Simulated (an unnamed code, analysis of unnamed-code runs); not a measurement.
**KS(100): segregation of Tl_K**

Question: does neutral Tl_K prefer the (100) surface of KS or the inside, and by how much? The same defect is put at one site in each of several layers from the top towards the middle of one slab. Model: a cell of 48 host atoms with 1 K taken out and 1 Tl put in.

Method: plane-wave PAW DFT, PBE; a slab with vacuum, neutral defects, in the unnamed code.

## 1. Starting point

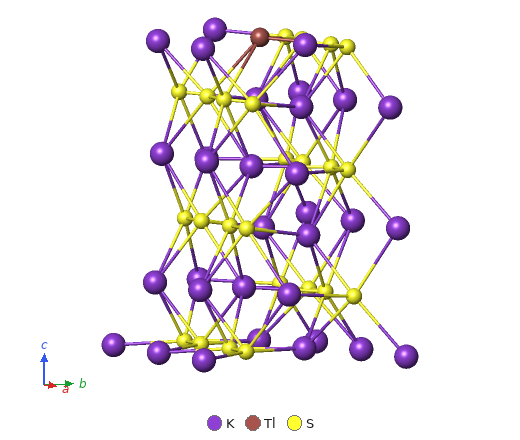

The starting structure, seen from the side, with the c axis up (potassium purple, thallium brown, sulfur yellow). Some periodic images of atoms are drawn too.

The cell holds 48 atoms: 23 K, 1 Tl and 24 S. Cell: a = 11.692 Å, b = 8.513 Å, c = 26.000 Å, α = 90.0°, β = 90.0°, γ = 90.0°. It derives from KS (space group P-62m), repeated 2×1×1. Vacuum lies along c. Nearest the centre at fractional (0.250, 0.468, 0.741): Tl8 at 0.00 Å, S22 at 3.02 Å, S21 at 3.02 Å, S23 at 3.21 Å, S24 at 3.22 Å, K10 at 4.02 Å, K34 at 4.02 Å, K7 at 4.40 Å.

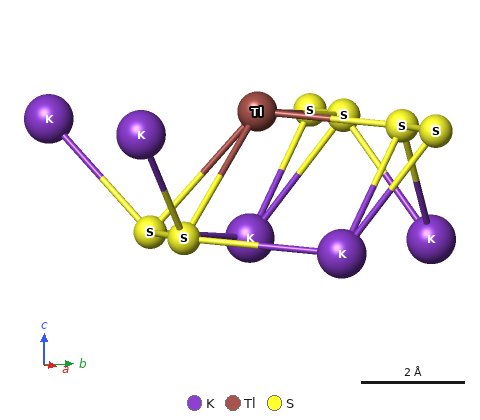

The atoms within 5 Å of the centre.

As a file:

```xyz
48
Lattice="0.0000 11.6923 0.0000 -8.5125 0.0000 0.0000 0.0000 0.0000 26.0000" Properties=species:S:1:pos:R:3
K    -3.3061    2.9214    9.2809
K    -7.8844    2.9233   11.8672
K    -8.2398    2.9253    6.7113
K    -0.5146   -0.0017    9.3628
K    -4.8899    0.0023    6.9673
K    -5.0597    0.0021   11.4819
K    -7.5596    2.9208   16.7086
Tl   -3.9814    2.9223   19.2767
K    -3.6262    2.9240   14.1208
K    -4.7719    0.0021   16.6301
K    -0.8019    0.0030   14.5113
K    -0.6372   -0.0037   19.0368
S    -2.1060    4.7779    6.9366
S    -2.0976    1.0650    6.9271
S    -2.1211    1.0762   11.8546
S    -2.1206    4.7677   11.8551
S    -6.3867    1.8548    9.1113
S    -6.3815    3.9930    9.1054
S    -6.3784    4.7721   14.1348
S    -6.3779    1.0780   14.1381
S    -6.3584    1.0661   19.0654
S    -6.3603    4.7713   19.0539
S    -2.1227    1.8540   16.8867
S    -2.1247    3.9922   16.8760
K    -3.3063    8.7667    9.2884
K    -7.8882    8.7692   11.8685
K    -8.2365    8.7699    6.7166
K    -0.5154    5.8471    9.3621
K    -4.8942    5.8498    6.9552
K    -5.0590    5.8446   11.4774
K    -7.5636    8.7677   16.7080
K    -3.9847    8.7666   19.2787
K    -3.6313    8.7714   14.1253
K    -4.7677    5.8457   16.6279
K    -0.8003    5.8472   14.5094
K    -0.6370    5.8425   19.0305
S    -2.1038   10.6187    6.9376
S    -2.1016    6.9165    6.9265
S    -2.1234    6.9193   11.8544
S    -2.1243   10.6164   11.8538
S    -6.3854    7.7004    9.1125
S    -6.3809    9.8385    9.1108
S    -6.3808   10.6185   14.1371
S    -6.3775    6.9236   14.1362
S    -6.3589    6.9101   19.0600
S    -6.3615   10.6197   19.0579
S    -2.1261    7.7029   16.8842
S    -2.1298    9.8414   16.8788
```

The cell's shortest repeat is 8.5 Å.

## 2. The clean slab

The slab is cut stoichiometric, symmetric and without a dipole, at the in-plane lattice of the database's bulk structure, and all its atoms relax. Miller indices refer to pymatgen's conventional standard cell, whose axes can be ordered otherwise than in the space-group symbol.

Contents of slab/input.yaml:

```yaml
crystal:
  lattice:
    - [0.0, 5.84614, 0.0]
    - [-8.512544, 0.0, 0.0]
    - [0.0, 0.0, 26.0]
  atoms:
    - { symbol: K, position: [0.5, 0.3921359, 0.3582292] }
    - { symbol: K, position: [0.5, 0.928932, 0.4596986] }
    - { symbol: K, position: [0.5, 0.928932, 0.2567599] }
    - { symbol: K, position: [0.0, 0.0571433, 0.3582292] }
    - { symbol: K, position: [0.0, 0.5964284, 0.2711414] }
    - { symbol: K, position: [0.0, 0.5964284, 0.4453171] }
    - { symbol: K, position: [0.5, 0.8921359, 0.6417708] }
    - { symbol: K, position: [0.5, 0.428932, 0.7432401] }
    - { symbol: K, position: [0.5, 0.428932, 0.5403014] }
    - { symbol: K, position: [0.0, 0.5571433, 0.6417708] }
    - { symbol: K, position: [0.0, 0.0964284, 0.5546829] }
    - { symbol: K, position: [0.0, 0.0964284, 0.7288586] }
    - { symbol: S, position: [0.8177608, 0.25, 0.2637154] }
    - { symbol: S, position: [0.1822392, 0.25, 0.2637154] }
    - { symbol: S, position: [0.1822392, 0.25, 0.4527431] }
    - { symbol: S, position: [0.8177608, 0.25, 0.4527431] }
    - { symbol: S, position: [0.3190239, 0.75, 0.3582292] }
    - { symbol: S, position: [0.6809761, 0.75, 0.3582292] }
    - { symbol: S, position: [0.8177608, 0.75, 0.5472569] }
    - { symbol: S, position: [0.1822392, 0.75, 0.5472569] }
    - { symbol: S, position: [0.1822392, 0.75, 0.7362846] }
    - { symbol: S, position: [0.8177608, 0.75, 0.7362846] }
    - { symbol: S, position: [0.3190239, 0.25, 0.6417708] }
    - { symbol: S, position: [0.6809761, 0.25, 0.6417708] }
basis:
  ecutwfc: 420
  xc_grid: 2
hamiltonian:
  xc: pbe
kpoints:
  mp_grid: { grid: [4, 2, 1] }
scf:
  occupations: { method: fermi_dirac, width: 0.01 }
  max_iter: 100
relax:
  f_tol: 0.01
  max_steps: 100
  random_displacement: { amplitude: 0.03, seed: 6625 }
output:
  forces: true
  eigenvalues: true
```

Launch:

```console
dft run input.yaml --threads 4 --pin off --max-ram 15073MiB --backend cpu --events-out ev --progress --plain --runs-dir out
```

Numbers of over 12 decimals in the logs are rounded to 6 here.

Log:

```text
[... repeated set-up lines and file paths are left out, and long positions are rounded to six places ...]
The last accepted step is kept in <dir> (removed where the run ends without a failure and the disk answers)
Engine: dft, aarch64-unknown-linux-gnu
Pseudopotentials: kind: paw
Pseudopotential: K, paw, valence charge 9, recommended cutoff 420 eV (normal), K.paw
Pseudopotential: S, paw, valence charge 6, recommended cutoff 420 eV (normal), S.paw
Functional definition: PBE
  parameter kappa = 0.804
  parameter beta = 0.066725
  exchange = pbe_x(kappa = kappa, mu = beta*pi^2/3)
  correlation = pbe_c(beta = beta)
Crystal: 24 atoms, lattice volume = 1293.904 Å³
Basis set: ecut = 420 eV, 25317 PW (Γ), exchange–correlation on 80×120×360 points (8 copies of the dense FFT grid, shifted against one another)
Bands: 114, of which v1, the nominal top of the filled ones, is band 90 counted from 1 (89 counted from 0)
Symmetry: 1 space group operations
k-points: 6 of 8 (time reversal used)
Non-local potential: K, projectors of the file, l = 0: 3, l = 1: 2, l = 2: 2
Non-local potential: S, projectors of the file, l = 0: 2, l = 1: 2, l = 2: 2
PAW form: soft (Blöchl's): semilocal exchange-correlation on the pseudo side does not see the compensation charge
PAW one-centre angular grid: K, 110 points (default); XC on 64 Gauss nodes
PAW one-centre angular grid: S, 110 points (default); XC on 64 Gauss nodes
Initial density: superposition of atomic densities (neutral atoms: chi_scale 0, normalization atom), corrected by the library's trained network
Initial wavefunctions: pseudopotential atomic-orbital guess
Functional: x = pbe(κ = 0.804, μ = 0.219515), c = pbe(β = 0.066725)
SCF iter   1: F=—  HF=-29298.303862 eV  |F-HF|=—  |Δ(HF+E_count)|=         —  Δρ=1.52e-3  dr2=9.47e-2  ethr=1.77e-3  ⟨swp⟩=7.5  Hψ=2958  notcnv=0  defer=19
preconditioner: auto → Resta (q_TF=auto, 1.964 Å⁻¹)  ε∞=2.1  [insulator: Δε(μ)=1.014 eV  Ē_g=12.387 eV  σ=0.010 eV  W_gap=1.00  n_scr=166 (ndim 8)  ℏωp=12.9 eV  f_vac=0.435  D(μ)=0.00/eV (n_scr^D=0)  ε∞_Penn≈2.1  vacuum switching on, ρ_ref=1.1e-2 e/Å³]
SCF iter   2: F=—  HF=-29298.290883 eV  |F-HF|=—  |Δ(HF+E_count)|=   1.30e-2  Δρ=7.45e-4  dr2=1.21e-2  ethr=5.26e-5  ⟨swp⟩=2.8  Hψ=1121  notcnv=0  defer=108
SCF iter   3: F=—  HF=-29298.293069 eV  |F-HF|=—  |Δ(HF+E_count)|=   2.19e-3  Δρ=2.88e-4  dr2=1.87e-3  ethr=6.74e-6  ⟨swp⟩=2.7  Hψ=836  notcnv=0  defer=108
SCF iter   4: F=—  HF=-29298.293597 eV  |F-HF|=—  |Δ(HF+E_count)|=   5.27e-4  Δρ=7.03e-5  dr2=1.20e-4  ethr=1.04e-6  ⟨swp⟩=2.8  Hψ=1128  notcnv=0  defer=108
SCF iter   5: F=—  HF=-29298.293642 eV  |F-HF|=—  |Δ(HF+E_count)|=   4.52e-5  Δρ=2.44e-5  dr2=9.09e-6  ethr=6.68e-8  ⟨swp⟩=2.0  Hψ=894  notcnv=0  defer=108
[...]
E_nonlocal   = 492.657224
  E_hartree    = 27217.758193
  E_xc         = -2793.270921
  E_vxc        = -3035.098143  (∫ρ·V_xc dr)
  E_paw        = -16585.178707  (= ΣΔE_a)
  E_vpaw       = -405.611043  (= ΣTr[D̂ρ^β])
  E_aug_tail   = -0.000020  (compensation charges beyond the density's cutoff)
  E_ewald      = 15825.633836
  E_smearing   = -0.000000  (= −TS)
  E_closure    = -0.000000  (closes the sum)
  Σ components = -29298.823202   (vs F -29298.823202, Δ=0.00e0)
--- Forces (eV/Å), atoms counted from 1 ---
  atom   1  K     -0.00239231     0.00034042    -0.00124902
  atom   2  K      0.00056853    -0.00002293     0.00274679
  atom   3  K      0.00050639    -0.00067332    -0.00062769
  atom   4  K     -0.00155115     0.00021477    -0.00503775
  atom   5  K     -0.00388433     0.00052129    -0.00024070
  atom   6  K      0.00021930     0.00008206     0.00038846
  atom   7  K     -0.00172010     0.00036529     0.00101792
  atom   8  K      0.00056045     0.00012015     0.00092455
[...]
atom  21  S      0.00068005     0.00150917    -0.00060425
  atom  22  S      0.00000404    -0.00211302    -0.00389210
  atom  23  S      0.00097256    -0.00093056     0.00111204
  atom  24  S      0.00052765     0.00068353     0.00131921
  max |Σ_I F_I| component: 2.54e-5 eV/Å
--- Band table (eV; the first three rows and the last of 6) ---
  k-point 0: bands = ["-29.6191", "-29.6177", "-29.6101", "-29.6101", [... 106 left out ...] "5.2247", "5.3370", "5.4070", "5.4972"]
  k-point 1: bands = ["-29.6190", "-29.6177", "-29.6102", "-29.6101", [... 106 left out ...] "5.0696", "5.0698", "5.5911", "5.5912"]
  [... further k-points left out ...]
--- Relaxed structure (5 steps of the walk, 5 accepted, 0 SCFs on fresh bases) ---
  F+E_penalty+E_count = -29298.82320172 eV   max|allowed force component| = 5.038e-3 eV/Å
  atoms:
    - { symbol: K, position: [0.499895, 0.388360, 0.357047] }
    - { symbol: K, position: [0.499806, 0.926710, 0.456457] }
    - { symbol: K, position: [0.499841, 0.967548, 0.258246] }
    - { symbol: K, position: [-0.000241, 0.060436, 0.360164] }
    - { symbol: K, position: [-0.000378, 0.574379, 0.267786] }
    - { symbol: K, position: [-0.000211, 0.594643, 0.441617] }
    - { symbol: K, position: [0.500259, 0.888295, 0.642644] }
    - { symbol: K, position: [0.500071, 0.467341, 0.741424] }
    - { symbol: K, position: [0.499860, 0.426740, 0.543208] }
    - { symbol: K, position: [-6.908650734537736e-5, 0.560378, 0.639509] }
    - { symbol: K, position: [2.0121310261876194e-5, 0.094618, 0.558053] }
    - { symbol: K, position: [0.000135, 0.074165, 0.731895] }
    - { symbol: S, position: [0.817177, 0.246612, 0.266490] }
    - { symbol: S, position: [0.182946, 0.246837, 0.266635] }
    - { symbol: S, position: [0.183827, 0.249754, 0.455900] }
    - { symbol: S, position: [0.815761, 0.249740, 0.455908] }
    - { symbol: S, position: [0.316822, 0.749898, 0.350465] }
    - { symbol: S, position: [0.682542, 0.749997, 0.350473] }
    - { symbol: S, position: [0.815855, 0.749754, 0.543784] }
    - { symbol: S, position: [0.183924, 0.749733, 0.543770] }
    - { symbol: S, position: [0.183298, 0.746631, 0.732976] }
    - { symbol: S, position: [0.817526, 0.746375, 0.733255] }
    - { symbol: S, position: [0.317208, 0.249835, 0.649208] }
    - { symbol: S, position: [0.682935, 0.249778, 0.649210] }
[key lines of the parts left out:]
SCF converged after 3 iterations
Free energy (F): -29298.823202 eV
Fermi energy:    1.515411 eV
```

Elapsed: 1.9 min, on 4 threads of Arm Neoverse V2, shared host; peak memory 2.4 GiB; 7.1 min of CPU time.

Relaxation path:

| step | energy less that of the first step (eV) | largest force component (eV/Å) |
| --- | --- | --- |
| 1 | 0.0000 | 0.6689 |
| 2 | -0.4505 | 0.2877 |
| 3 | -0.5278 | 0.0517 |
| 4 | -0.5295 | 0.0050 |
| 5 | -0.5295 | 0.0050 |

The atoms that moved most (Å, from the sites as typed, ahead of the random displacement, the mean shift of all atoms taken out):

| atom | dx | dy | dz | length |
| --- | --- | --- | --- | --- |
| K3 | -0.326 | -0.001 | 0.043 | 0.328 |
| K8 | -0.324 | 0.001 | -0.043 | 0.327 |
| K12 | 0.193 | 0.001 | 0.083 | 0.210 |
| K5 | 0.191 | -0.002 | -0.083 | 0.208 |
| S17 | 0.004 | -0.013 | -0.198 | 0.198 |
| S24 | 0.005 | 0.012 | 0.198 | 0.198 |
| S23 | 0.004 | -0.010 | 0.198 | 0.198 |
| S18 | 0.003 | 0.009 | -0.197 | 0.198 |

The relaxed structure:

```xyz
24
Lattice="0.0000 5.8461 0.0000 -8.5125 0.0000 0.0000 0.0000 0.0000 26.0000" Properties=species:S:1:pos:R:3
K    -3.3059    2.9225    9.2832
K    -7.8887    2.9219   11.8679
K    -8.2363    2.9221    6.7144
K    -0.5145   -0.0014    9.3643
K    -4.8894   -0.0022    6.9624
K    -5.0619   -0.0012   11.4820
K    -7.5617    2.9246   16.7087
K    -3.9783    2.9235   19.2770
K    -3.6326    2.9223   14.1234
K    -4.7702   -0.0004   16.6272
K    -0.8054    0.0001   14.5094
K    -0.6313    0.0008   19.0293
S    -2.0993    4.7773    6.9287
S    -2.1012    1.0695    6.9325
S    -2.1260    1.0747   11.8534
S    -2.1259    4.7691   11.8536
S    -6.3835    1.8522    9.1121
S    -6.3844    3.9902    9.1123
S    -6.3823    4.7696   14.1384
S    -6.3821    1.0752   14.1380
S    -6.3557    1.0716   19.0574
S    -6.3535    4.7794   19.0646
S    -2.1267    1.8544   16.8794
S    -2.1262    3.9925   16.8795
```

With the common shift taken out, atoms move by up to 0.33 Å from the bulk-cut sites, and by up to 0.20 Å along the normal.

On a dense mesh the slab's energy differs by under 1 meV an atom, so the sampling is kept; the layers are compared at one sampling, where most of this error should cancel, which was not tested.

## 3. Does the supercell reconstruct?

The clean supercell is relaxed from displaced atoms, since a reconstruction that only the larger cell allows would otherwise be counted to the defect.

Contents of pristine.relax/input.yaml:

```yaml
crystal:
  lattice:
    - [0.0, 11.69228, 0.0]
    - [-8.512544, 0.0, 0.0]
    - [0.0, 0.0, 26.0]
  atoms:
    - { symbol: K, position: [0.24994764, 0.38836024, 0.35704704] }
    - { symbol: K, position: [0.24990313, 0.9267101, 0.45645691] }
    - { symbol: K, position: [0.24992044, 0.96754787, 0.25824572] }
    - { symbol: K, position: [-0.00012069, 0.0604358, 0.36016428] }
[... 38 atom lines left out ...]
    - { symbol: S, position: [0.90792736, 0.74975447, 0.54378405] }
    - { symbol: S, position: [0.59196177, 0.74973313, 0.54376968] }
    - { symbol: S, position: [0.59164913, 0.74663147, 0.73297614] }
    - { symbol: S, position: [0.90876301, 0.74637492, 0.73325529] }
    - { symbol: S, position: [0.65860388, 0.24983453, 0.64920767] }
    - { symbol: S, position: [0.84146756, 0.24977842, 0.64921034] }
basis:
  ecutwfc: 420
  xc_grid: 2
hamiltonian:
  xc: pbe
kpoints:
  mp_grid: { grid: [2, 2, 1] }
scf:
  occupations: { method: fermi_dirac, width: 0.01 }
  max_iter: 100
output:
  forces: true
relax:
  f_tol: 0.015
  max_steps: 80
  random_displacement: { amplitude: 0.05, seed: 6634 }
```

Log:

```text
[...]
Crystal: 48 atoms, lattice volume = 2587.807 Å³
Basis set: ecut = 420 eV, 50629 PW (Γ), exchange–correlation on 160×120×360 points (8 copies of the dense FFT grid, shifted against one another)
Bands: 228, of which v1, the nominal top of the filled ones, is band 180 counted from 1 (179 counted from 0)
Symmetry: 1 space group operations
k-points: 4
[...]
SCF iter   1: F=—  HF=-58597.396922 eV  |F-HF|=—  |Δ(HF+E_count)|=         —  Δρ=1.18e-3  dr2=1.31e-1  ethr=1.77e-3  ⟨swp⟩=7.5  Hψ=3918  notcnv=0  defer=34
[...]
SCF iter   6: F=-58597.392817 eV  HF=-58597.392820 eV  |F-HF|=2.21e-6  |Δ(HF+E_count)|=   9.13e-6  Δρ=9.34e-6  dr2=5.12e-6  ethr=1.56e-9  ⟨swp⟩=4.0  Hψ=2660  notcnv=0
SCF 1 converged in 6 iterations: F = -58597.392817 eV  dr2 = 5.12e-6
[...]
- { symbol: K, position: [0.249801, 0.888127, 0.642770] }
    - { symbol: K, position: [0.249930, 0.467781, 0.741541] }
[...]
- { symbol: S, position: [0.408630, 0.247466, 0.266923] }
    - { symbol: S, position: [0.091080, 0.246484, 0.266556] }
    - { symbol: S, position: [0.092042, 0.249243, 0.456076] }
    - { symbol: S, position: [0.407762, 0.249183, 0.456097] }
    - { symbol: S, position: [0.158631, 0.750345, 0.350563] }
    - { symbol: S, position: [0.341498, 0.749724, 0.350339] }
    - { symbol: S, position: [0.408133, 0.749368, 0.543778] }
    - { symbol: S, position: [0.092192, 0.749307, 0.543903] }
[...]
- { symbol: K, position: [0.750183, 0.426651, 0.543410] }
    - { symbol: K, position: [0.499958, 0.560148, 0.639664] }
    - { symbol: K, position: [0.500082, 0.094088, 0.558183] }
    - { symbol: K, position: [0.499679, 0.074900, 0.732074] }
[...]
- { symbol: S, position: [0.590990, 0.747077, 0.733208] }
    - { symbol: S, position: [0.908259, 0.747382, 0.733128] }
    - { symbol: S, position: [0.658796, 0.249834, 0.649524] }
    - { symbol: S, position: [0.841692, 0.250265, 0.649314] }
[key lines of the parts left out:]
SCF converged after 3 iterations
Free energy (F): -58597.646171 eV
Fermi energy:    1.517140 eV
```

Run time: 2 min. Hardware: 4 threads; peak memory 9.6 GiB.

Atoms end at most 0.02 Å from the small cell's positions, so the small cell's structure is at least a local minimum.

(Part 1 of 2 ends here.)

[Logs are printed without paths, hosts, clocks, repeated set-up lines and the standing remarks that a program may print on its own settings, such as how far it seeks lower states.]

[Hosts, paths, dates, database ids (printed as entryN), source tags and the programs' standing remarks are cut or masked in the printed files.]

[Maps of the electrostatic potential energy from the unnamed code leave out the sawtooth potential of an applied field or a dipole correction, so their vacuum need not be flat.]
